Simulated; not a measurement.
**GaMe2H (C₂H₇Ga): inputs that go wrong**

2 inputs were typed for GaMe2H (C₂H₇Ga). Each is run as it stands; the log then has to tell whether the result can be used.

Method: the settings change from run to run; program: unnamed code, Gaussian basis.

## Step 1: The relaxed structure

An earlier PBE-D4/def2-SVP relaxation fixed the geometry.

10 atoms, charge 0, spin multiplicity 1.

Atoms are counted from 1 here; the program's logs count them from 0.

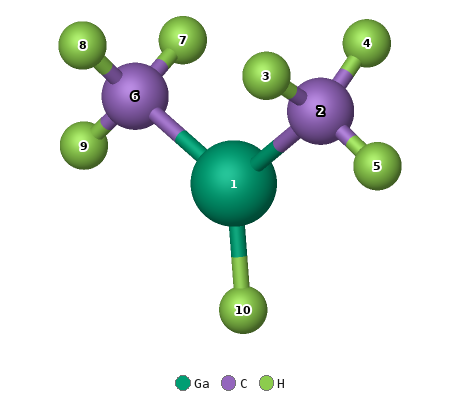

The geometry (gallium teal, carbon purple, hydrogen green); atoms are numbered from 1 in the order of the file.

## Step 2: Try 1

File in.yaml:

```yaml
crystal:
  periodic: [false, false, false]
  atoms:
    - {symbol: Ga, position_ang: [-0.392331, -0.671389, -0.003122]}
    - {symbol: C, position_ang: [1.591831, -0.668010, -0.000397]}
    - {symbol: H, position_ang: [1.964006, -0.207268, 0.939842]}
    - {symbol: H, position_ang: [1.978274, -0.041573, -0.832105]}
    - {symbol: H, position_ang: [2.028600, -1.681568, -0.087683]}
    - {symbol: C, position_ang: [-1.362613, 1.059345, 0.005564]}
    - {symbol: H, position_ang: [-1.169594, 1.598208, -0.947123]}
    - {symbol: H, position_ang: [-0.985097, 1.713603, 0.819518]}
    - {symbol: H, position_ang: [-2.457517, 0.942955, 0.121355]}
    - {symbol: H, position_ang: [-1.195559, -2.044324, -0.015848]}
basis:
  gaussian: {orbitals: cc-pVDZ}
total_charge: -1
magnetization: {spin_polarized: true, initial_magnetization: 1}
hamiltonian: {xc: {name: HF}}
correlation: {method: mp2, frozen_orbitals: {Ga: 9}}
scf: {omitted_lower_state_checks: [starts]}
```

Command:

```sh
> dft run in.yaml --threads 4 --pin off --events-out ev --progress --plain --max-ram 3916MiB
```

Output:

```text
Functional definition: HF
  name "HF"
  cite "Fock, Z. Phys. 61, 126 (1930) doi:10.1007/BF01340294"
  parent pbe
  exchange = exact_x
  correlation = 0
these checks for a lower state are left out or cut short: starts
Error: "frozen_orbitals" has no count for C
```

It took 0.05 s on 4 threads of Arm Neoverse V2, shared host.

Diagnosis: The program refused the input. Frozen orbitals are typed for one element alone, and the program wants a count for each. It also asks for charge -1 and multiplicity 2, another species or state than the molecule above. Cure: leave frozen_orbitals out, or give every element a count that its core really has, and set charge and spin to those of the species named.

## Step 3: Try 2

File in.yaml:

```yaml
crystal:
  periodic: [false, false, false]
  atoms:
    - {symbol: Ga, position_ang: [-0.392331, -0.671389, -0.003122]}
    - {symbol: C, position_ang: [1.591831, -0.668010, -0.000397]}
    - {symbol: H, position_ang: [1.964006, -0.207268, 0.939842]}
    - {symbol: H, position_ang: [1.978274, -0.041573, -0.832105]}
    - {symbol: H, position_ang: [2.028600, -1.681568, -0.087683]}
    - {symbol: C, position_ang: [-1.362613, 1.059345, 0.005564]}
    - {symbol: H, position_ang: [-1.169594, 1.598208, -0.947123]}
    - {symbol: H, position_ang: [-0.985097, 1.713603, 0.819518]}
    - {symbol: H, position_ang: [-2.457517, 0.942955, 0.121355]}
    - {symbol: H, position_ang: [-1.195559, -2.044324, -0.015848]}
basis:
  gaussian: {orbitals: "6-311G**"}
hamiltonian: {xc: {name: HF}}
correlation: {method: ccsd_t}
accuracy: high
scf: {lower_state_search: off}
```

Launched as before.

Output:

```text
Error: <dir> can't be read: No such file or directory (os error 2)
```

Wall time 0.05 s (4 threads of Arm Neoverse V2, shared host).

**Diagnosis.** The run ended at the input check. It says: «<dir> can't be read: No such file or directory (os error 2)» No basis of that name is known. Remedy: choose a basis that the program's library holds for every element.

## Step 4: Summary

| try | level | ended | cause | time |
| --- | --- | --- | --- | --- |
| 1 | MP2/cc-pVDZ | refused | frozen orbitals are typed for one element alone, and the program wants a count for each | 0.05 s |
| 2 | CCSD(T)/6-311G** | refused | no basis of that name is known | 0.05 s |

In words: 2 refused. A refusal costs next to no computing time.
